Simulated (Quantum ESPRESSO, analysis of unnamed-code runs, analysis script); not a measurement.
## How much does a low cutoff cost V_N in AlN (P6_3mc)? (Quantum ESPRESSO)

Aim: the levels and formation energies of V_N in AlN (P6_3mc), first at a low plane-wave cutoff, which gives cheap structures, then at a higher one. The model is a cell of 72 host atoms with 1 N taken out.

Program: Quantum ESPRESSO 7.5. Level of theory: two cutoffs on one cell. Results are calculated unless marked as measured.

## (1) The starting structure

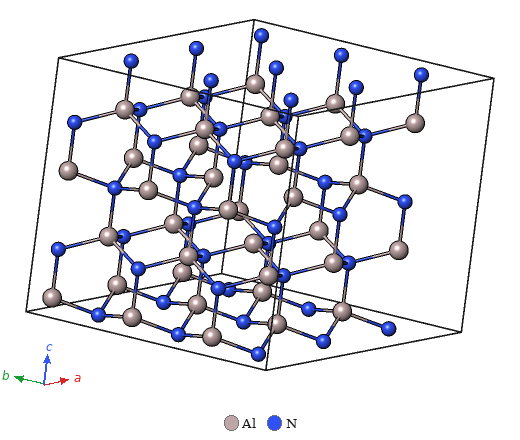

The starting structure, seen from a free direction (aluminium light grey, nitrogen blue). Some periodic images of atoms are drawn too.

The cell holds 71 atoms: 36 Al and 35 N. Its edges and angles: a = 9.247 Å, b = 9.247 Å, c = 9.873 Å, α = 90.0°, β = 90.0°, γ = 120.0°. It derives from AlN (space group P6_3mc). Nearest the centre at fractional (0.556, 0.444, 0.440): Al57 at 1.87 Å, Al26 at 1.87 Å, Al34 at 1.87 Å, Al33 at 1.89 Å, N59 at 3.04 Å, N63 at 3.04 Å, N28 at 3.04 Å, N32 at 3.04 Å.

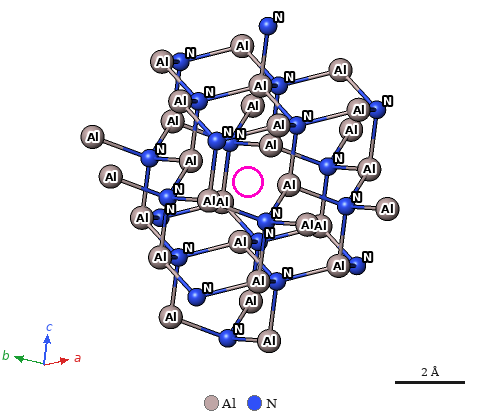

The atoms within 5 Å of the centre. A ring marks the centre wherever it is empty.

As a file:

```xyz
71
Lattice="9.2468 0.0000 0.0000 -4.6234 8.0080 0.0000 0.0000 0.0000 9.8731" Properties=species:S:1:pos:R:3 pbc="T T T"
Al    1.5411    0.8898    2.4637
Al    0.0000    1.7796    4.9319
N     1.5411    0.8898    4.3488
N     0.0000    1.7796    1.8805
Al    1.5411    0.8898    7.4002
Al    0.0000    1.7796    9.8685
N     1.5411    0.8898    9.2853
N     0.0000    1.7796    6.8170
Al    0.0000    3.5591    2.4637
Al   -1.5411    4.4489    4.9319
N     0.0000    3.5591    4.3488
N    -1.5411    4.4489    1.8805
Al    0.0000    3.5591    7.4002
Al   -1.5411    4.4489    9.8685
N     0.0000    3.5591    9.2853
N    -1.5411    4.4489    6.8170
Al   -1.5411    6.2284    2.4637
Al   -3.0823    7.1182    4.9319
N    -1.5411    6.2284    4.3488
N    -3.0823    7.1182    1.8805
Al   -1.5411    6.2284    7.4002
Al   -3.0823    7.1182    9.8685
N    -1.5411    6.2284    9.2853
N    -3.0823    7.1182    6.8170
Al    4.6234    0.8898    2.4637
Al    3.0823    1.7796    4.9319
N     4.6234    0.8898    4.3488
N     3.0823    1.7796    1.8805
Al    4.6234    0.8898    7.4002
Al    3.0823    1.7796    9.8685
N     4.6234    0.8898    9.2853
N     3.0823    1.7796    6.8170
Al    3.0823    3.5591    2.4637
Al    1.5411    4.4489    4.9319
N     1.5411    4.4489    1.8805
Al    3.0823    3.5591    7.4002
Al    1.5411    4.4489    9.8685
N     3.0823    3.5591    9.2853
N     1.5411    4.4489    6.8170
Al    1.5411    6.2284    2.4637
Al    0.0000    7.1182    4.9319
N     1.5411    6.2284    4.3488
N     0.0000    7.1182    1.8805
Al    1.5411    6.2284    7.4002
Al    0.0000    7.1182    9.8685
N     1.5411    6.2284    9.2853
N     0.0000    7.1182    6.8170
Al    7.7057    0.8898    2.4637
Al    6.1646    1.7796    4.9319
N     7.7057    0.8898    4.3488
N     6.1646    1.7796    1.8805
Al    7.7057    0.8898    7.4002
Al    6.1646    1.7796    9.8685
N     7.7057    0.8898    9.2853
N     6.1646    1.7796    6.8170
Al    6.1646    3.5591    2.4637
Al    4.6234    4.4489    4.9319
N     6.1646    3.5591    4.3488
N     4.6234    4.4489    1.8805
Al    6.1646    3.5591    7.4002
Al    4.6234    4.4489    9.8685
N     6.1646    3.5591    9.2853
N     4.6234    4.4489    6.8170
Al    4.6234    6.2284    2.4637
Al    3.0823    7.1182    4.9319
N     4.6234    6.2284    4.3488
N     3.0823    7.1182    1.8805
Al    4.6234    6.2284    7.4002
Al    3.0823    7.1182    9.8685
N     4.6234    6.2284    9.2853
N     3.0823    7.1182    6.8170
```

Screening for the image-charge correction: ε∞ = (4.51, 4.51, 4.73) along x, y and z, ε0 = (8.19, 8.19, 9.69) along x, y and z, from a response run on this crystal (DFPT, PBEsol, ph.x of Quantum ESPRESSO) at that run's own cell.

The relaxed host is scaled by −1.1 % along all axes; the dielectric constants are those of the unstrained host.

The cell's shortest repeat is 9.2 Å.

## (2) The charge states at 27 Ry

Each charge needs its own total energy at its own relaxed structure. The first state starts from small random displacements of the atoms near the defect, and the others from the structure of a charge already relaxed. A uniform background keeps charged cells neutral.

Method: Quantum ESPRESSO plane-wave DFT, PBEsol, GBRV 1.5 PBEsol potentials. One state in full; the table below says how the others differ.

Input file pw.in:

```
&CONTROL
  calculation = 'relax'
  prefix = 'pwscf'
  outdir = './tmp'
  pseudo_dir = './pseudo'
  tprnfor = .true.
  disk_io = 'low'
  nstep = 70
  forc_conv_thr = 0.0019
  etot_conv_thr = 0.0001
/
&SYSTEM
  ibrav = 0
  nat = 71
  ntyp = 2
  ecutwfc = 27
  ecutrho = 216
  nbnd = 145
  occupations = 'fixed'
  tot_charge = 1
  nosym = .true.
/
&ELECTRONS
  conv_thr = 7d-08
  electron_maxstep = 100
  mixing_beta = 0.5
/
&IONS
  ion_dynamics = 'bfgs'
/
ATOMIC_SPECIES
Al    26.9815 al_pbesol_v1.uspp.F.UPF
N     14.0070 n_pbesol_v1.2.uspp.F.UPF
CELL_PARAMETERS angstrom
   9.2468448369   -0.0000000006    0.0000000000
  -4.6234225671    8.0080026153    0.0000000000
   0.0000000000    0.0000000000    9.8730651250
ATOMIC_POSITIONS crystal
Al     0.2222222233    0.1111111100    0.2495335209
Al     0.1111111100    0.2222222233    0.4995335209
[... 23 atom lines left out ...]
Al     0.4386214706    0.2189962495    0.5013372906
N      0.5543279868    0.1157367847    0.4397077877
N      0.4421870513    0.2256977332    0.1885430190
[... 3 atom lines left out ...]
N      0.4474953649    0.2230651624    0.6860944368
Al     0.5549732105    0.4400401727    0.2527868726
Al     0.4430745325    0.5506600887    0.5025103559
N      0.4417639027    0.5587499565    0.1921642722
[... 3 atom lines left out ...]
N      0.4435795502    0.5502817729    0.6926101415
[... 2 atom lines left out ...]
N      0.5527949068    0.7726278958    0.4376083344
[... 14 atom lines left out ...]
Al     0.7760766103    0.5495037180    0.4994195214
[... 1 atom line left out ...]
N      0.7816020627    0.5598512092    0.1937894471
[... 3 atom lines left out ...]
N      0.7733446817    0.5570990478    0.6910293680
[... 7 atom lines left out ...]
N      0.7777777767    0.8888888900    0.6904664792
K_POINTS crystal
1
0.25 0.25 0.25 1.0
```

Input file pp_potential.in:

```
&INPUTPP
  prefix = 'pwscf'
  outdir = './tmp'
  filplot = 'potential.dat'
  plot_num = 11
/
&PLOT
  nfile = 1
  filepp(1) = 'potential.dat'
  iflag = 3
  output_format = 6
  fileout = 'potential.cube'
/
```

On the command line:

```console
$ OMP_NUM_THREADS=1 mpirun -n 4 pw.x -in pw.in > pw.out
$ OMP_NUM_THREADS=1 mpirun -n 4 pp.x -in pp_potential.in > pp_potential.out
```

The program printed:

```text
[shortened: banners, details of potentials and solvers, and blank lines are left out]
     bravais-lattice index     =            0
     lattice parameter (alat)  =      17.4740  a.u.
     unit-cell volume          =    4933.6278 (a.u.)^3
     number of atoms/cell      =           71
     number of atomic types    =            2
     number of electrons       =       282.00
     number of Kohn-Sham states=          145
     kinetic-energy cutoff     =      27.0000  Ry
     charge density cutoff     =     216.0000  Ry
     scf convergence threshold =      7.0E-08
     mixing beta               =       0.5000
     number of iterations used =            8  plain     mixing
     energy convergence thresh.=      1.0E-04
     force convergence thresh. =      1.9E-03
     Exchange-correlation= SLA  PW   PSX  PSC
                           (   1   4  10   8   0   0   0)
     nstep                     =           70
     crystal axes: (cart. coord. in units of alat)
               a(1) = (   1.000000  -0.000000   0.000000 )
[...]
total energy              =    -950.62548193 Ry
     estimated scf accuracy    <          8.7E-09 Ry
     iteration #  6     ecut=    27.00 Ry     beta= 0.50
[...]
k = 0.2500 0.4330 0.2341 ( 11682 PWs)   bands (ev):
    -7.8091  -7.4840  -7.4730  -7.3364  -7.0420  -7.0366  -6.6360  -6.6076
[...]
highest occupied, lowest unoccupied level (ev):     7.4571   11.0011
!    total energy              =    -950.62548193 Ry
     estimated scf accuracy    <          6.2E-10 Ry
[...]
convergence has been achieved in   6 iterations
     Forces acting on atoms (cartesian axes, Ry/au):
     atom    1 type  1   force =     0.00070762    0.00018340    0.00004989
[...]
Total force =     0.004324     Total SCF correction =     0.000043
[...]
bfgs converged in   9 scf cycles and   8 bfgs steps
[...]
End of BFGS Geometry Optimization
     Final energy             =    -950.6254819340 Ry
[...]
ATOMIC_POSITIONS (crystal)
Al               0.2202395546        0.1102608919        0.2494019438
[...]
JOB DONE.
```

Run time: 3.4 min. Hardware: 4 MPI ranks of Arm Neoverse V1, shared host; peak memory 1.1 GiB.

The runs, on 4 MPI ranks of Arm Neoverse V1, shared host:

| charge | moment held (μB) | k-points | occupations | outcome | force calls | largest force component (eV/Å) | time |
| --- | --- | --- | --- | --- | --- | --- | --- |
| +1 | no spin | one point at (¼, ¼, ¼) | fixed | converged | 9 | 0.026 | 3.4 min |
| +3 | no spin | one point at (¼, ¼, ¼) | fixed | converged | 16 | 0.038 | 6.4 min |
| +2 | 1 | one point at (¼, ¼, ¼) | fixed | converged | 13 | 0.042 | 10 min |

## (3) The charge states at 40 Ry

Each charge needs its own total energy at its own relaxed structure. These runs start from structures relaxed at a lower cutoff in the same cell. A uniform background keeps charged cells neutral.

Method: Quantum ESPRESSO plane-wave DFT, PBEsol, GBRV 1.5 PBEsol potentials. One state in full; the table below says how the others differ.

Input file pw.in:

```
&CONTROL
  calculation = 'relax'
  prefix = 'pwscf'
  outdir = './tmp'
  pseudo_dir = './pseudo'
  tprnfor = .true.
  disk_io = 'low'
  nstep = 70
  forc_conv_thr = 0.00097
  etot_conv_thr = 0.0001
/
&SYSTEM
  ibrav = 0
  nat = 71
  ntyp = 2
  ecutwfc = 40
  ecutrho = 324
  nbnd = 145
  occupations = 'fixed'
  tot_charge = 1
  nosym = .true.
/
&ELECTRONS
  conv_thr = 7d-08
  electron_maxstep = 100
  mixing_beta = 0.5
/
&IONS
  ion_dynamics = 'bfgs'
/
ATOMIC_SPECIES
Al    26.9815 al_pbesol_v1.uspp.F.UPF
N     14.0070 n_pbesol_v1.2.uspp.F.UPF
CELL_PARAMETERS angstrom
   9.2468448369   -0.0000000006    0.0000000000
  -4.6234225671    8.0080026153    0.0000000000
   0.0000000000    0.0000000000    9.8730651250
ATOMIC_POSITIONS crystal
Al     0.2202395546    0.1102608919    0.2494019438
Al     0.1094898854    0.2206828505    0.5003889049
[... 23 atom lines left out ...]
Al     0.4422909183    0.2185634015    0.4994793703
[... 1 atom line left out ...]
N      0.4443463187    0.2223131783    0.1935091937
[... 3 atom lines left out ...]
N      0.4450609500    0.2234851197    0.6886411040
Al     0.5551979219    0.4444512978    0.2454493452
Al     0.4427075301    0.5562015869    0.4998794738
N      0.4444231014    0.5551842287    0.1929844181
[... 3 atom lines left out ...]
N      0.4450521107    0.5540098851    0.6891122546
[... 2 atom lines left out ...]
N      0.5559984862    0.7764472910    0.4399865041
[... 14 atom lines left out ...]
Al     0.7803847072    0.5566825635    0.4995320949
N      0.8872241901    0.4435169593    0.4401422315
N      0.7773485185    0.5552485890    0.1935954896
[... 3 atom lines left out ...]
N      0.7757224301    0.5540934241    0.6887860305
[... 7 atom lines left out ...]
N      0.7776436593    0.8882223272    0.6906749566
K_POINTS crystal
1
0.25 0.25 0.25 1.0
```

pp_potential.in is that of step 2.

The program printed:

```text
[shortened: banners, details of potentials and solvers, and blank lines are left out]
[banner, memory and clock lines left out]
     bravais-lattice index     =            0
     lattice parameter (alat)  =      17.4740  a.u.
     unit-cell volume          =    4933.6278 (a.u.)^3
     number of atoms/cell      =           71
     number of atomic types    =            2
     number of electrons       =       282.00
     number of Kohn-Sham states=          145
     kinetic-energy cutoff     =      40.0000  Ry
     charge density cutoff     =     324.0000  Ry
     scf convergence threshold =      7.0E-08
     mixing beta               =       0.5000
     number of iterations used =            8  plain     mixing
     energy convergence thresh.=      1.0E-04
     force convergence thresh. =      9.7E-04
     Exchange-correlation= SLA  PW   PSX  PSC
                           (   1   4  10   8   0   0   0)
     nstep                     =           70
     crystal axes: (cart. coord. in units of alat)
[...]
iteration #  2     ecut=    40.00 Ry     beta= 0.50
     total energy              =    -951.26849525 Ry
     estimated scf accuracy    <       0.00000064 Ry
     iteration #  3     ecut=    40.00 Ry     beta= 0.50
[...]
k = 0.2500 0.4330 0.2341 ( 21077 PWs)   bands (ev):
    -7.7820  -7.4557  -7.4450  -7.3079  -7.0127  -7.0066  -6.6045  -6.5760
[...]
highest occupied, lowest unoccupied level (ev):     7.4464   10.9966
!    total energy              =    -951.26849537 Ry
     estimated scf accuracy    <       0.00000006 Ry
[...]
convergence has been achieved in   3 iterations
     Forces acting on atoms (cartesian axes, Ry/au):
     atom    1 type  1   force =     0.00052446    0.00007101    0.00011921
[...]
Total force =     0.003248     Total SCF correction =     0.000592
[...]
bfgs converged in   2 scf cycles and   1 bfgs steps
[...]
End of BFGS Geometry Optimization
     Final energy             =    -951.2684953661 Ry
[...]
ATOMIC_POSITIONS (crystal)
Al               0.2202850300        0.1102715966        0.2494032283
```

Wall time 92 s (4 MPI ranks); peak memory 1.3 GiB; 6.1 min of CPU time.

The runs, on 4 MPI ranks of Arm Neoverse V1, shared host:

| charge | moment held (μB) | k-points | occupations | outcome | force calls | largest force component (eV/Å) | time |
| --- | --- | --- | --- | --- | --- | --- | --- |
| +1 | no spin | one point at (¼, ¼, ¼) | fixed | converged | 2 | 0.017 | 92 s |
| +3 | no spin | one point at (¼, ¼, ¼) | fixed | converged | 4 | 0.015 | 2.6 min |
| +2 | 1 | one point at (¼, ¼, ¼) | fixed | converged | 4 | 0.023 | 5.1 min |

## (4) Corrections

A charged cell interacts with its periodic copies and the background. The energy of a point charge, screened by the host's static dielectric constant, removes the leading part. The potential at far atoms (Gaussian weight of 0.7 Å), less the host's and less the model's, gives a shift, which enters times the charge. Each cutoff has its own host run, band edges and elemental references.

The cutoff of 27 Ry, by state, in eV:

| charge | moment (μB) | energy over the host, electrons at the valence top | point-charge term | shift at far sites | its spread | correction |
| --- | --- | --- | --- | --- | --- | --- |
| +1 | 0 | 275.825 | 0.264 | -0.126 | 0.022 | 0.137 |
| +3 | 0 | 274.614 | 2.373 | -0.299 | 0.126 | 1.477 |
| +2 | 1 | 275.348 | 1.055 | -0.203 | 0.060 | 0.648 |

The cutoff of 40 Ry, by state, in eV:

| charge | moment (μB) | energy over the host, electrons at the valence top | point-charge term | shift at far sites | its spread | correction |
| --- | --- | --- | --- | --- | --- | --- |
| +1 | 0 | 276.064 | 0.264 | -0.126 | 0.022 | 0.138 |
| +3 | 0 | 274.829 | 2.373 | -0.298 | 0.126 | 1.478 |
| +2 | 1 | 275.575 | 1.055 | -0.202 | 0.061 | 0.652 |

## (5) Side by side

Gap and levels in eV, each from its own valence top; in brackets without the correction:

| cutoff | gap | (+3/+2) | (+2/+1) |
| --- | --- | --- | --- |
| 27 Ry | 4.307 | -0.094 (0.734) | -0.034 (0.477) |
| 40 Ry | 4.350 | -0.080 (0.746) | -0.025 (0.489) |

Formation energies in eV, Fermi level at the valence top, the exchanged atoms taken from or given to their elements:

| charge | 27 Ry | 40 Ry | difference |
| --- | --- | --- | --- |
| +3 | 3.056 | 3.005 | -0.051 |
| +2 | 2.962 | 2.925 | -0.037 |
| +1 | 2.928 | 2.900 | -0.028 |

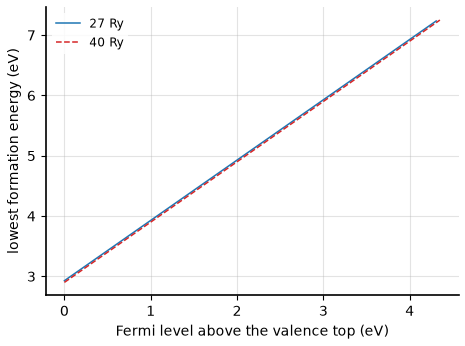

Lowest formation energy against the Fermi level, by cutoff.

## (6) Summary of results

| Item | Value |
| --- | --- |
| difference in the gap | 0.043 eV |
| largest difference in a level | 0.014 eV |
| largest difference in a formation energy | 0.051 eV |

**Reading.** The corrected levels differ by at most 0.014 eV, at (+3/+2), the gaps by 0.043 eV and the formation energies by 0.051 eV. The cutoff of 27 Ry gives no stable level inside the gap between charges +1 and +3, with (+2/+1) at -0.03 (just under the valence top) eV from the valence top, in a gap of 4.31 eV (charges +1 to +3 were run). The cutoff of 40 Ry gives no stable level inside the gap between charges +1 and +3, with (+2/+1) at -0.03 (just under the valence top) eV from the valence top, in a gap of 4.35 eV (charges +1 to +3 were run). From the first structures the second relaxations gained under 0.001 eV. The remarks that follow take the numbers of the cutoff of 40 Ry. Of the steps between neighbouring charges, (+3/+2) (-0.08 eV) and (+2/+1) (-0.03 eV) lie outside the gap. Where such a step puts a carrier into a host band, it costs more at these k-points than at the band edge (no band-filling term is applied), and its value means little; where the carrier stays bound, the too small gap or a large relaxation puts the step outside. (+2/+1) lies within 0.15 eV of a band edge, inside the error of the method. The cell is strained by -1.05 % along each axis, and the dielectric constants are those of the unstrained crystal. At this k-point the host supercell misses the unit cell's energy on a dense mesh by 0.016 eV an atom, so the levels may move on a mesh. The largest move off an ideal site is 0.0 Å at charge +1 and 0.6 Å at +3; each charge was relaxed from one start, so a lower structure may have been missed. At charge +1, the lowest that was run, an empty one-electron level stands about 3.7 eV above the valence top, so further levels may lie in the gap at charges that weren't run. The potential shift scatters over the far sites; times the charge that is up to 0.38 eV, a measure of how far the corrections hold. Under Al-rich conditions the lowest formation energy of the charges run is negative for Fermi levels from 0.00 to 0.07 eV. The elemental reference is the N2 molecule, taken at 0 K, with no correction of the binding and no zero-point energy. Core time for the states listed: 80 min with the cutoff of 27 Ry, the first from displaced ideal sites and the others chained to it, 37 min with the cutoff of 40 Ry from relaxed ones, on shared hosts. Two cutoffs alone don't show that the higher one is converged. Limits: one k-point off the zone centre stands for the whole zone; PBEsol makes the gap too small and tends to spread out bound carriers.

[Logs are printed without paths, hosts, clocks, repeated set-up lines and the standing remarks that a program may print on its own settings, such as how far it seeks lower states.]

[Hosts, paths, dates, database ids (printed as entryN), source tags and the programs' standing remarks are cut or masked in the printed files.]

[Where a table of states has a column of steps, it counts the stored structures, which are thinned; the runs took as many ionic steps or more.]

[For some hosts the program warned that the k-mesh of the response run may be too coarse for force constants and the static dielectric constant; such warnings are not shown here.]
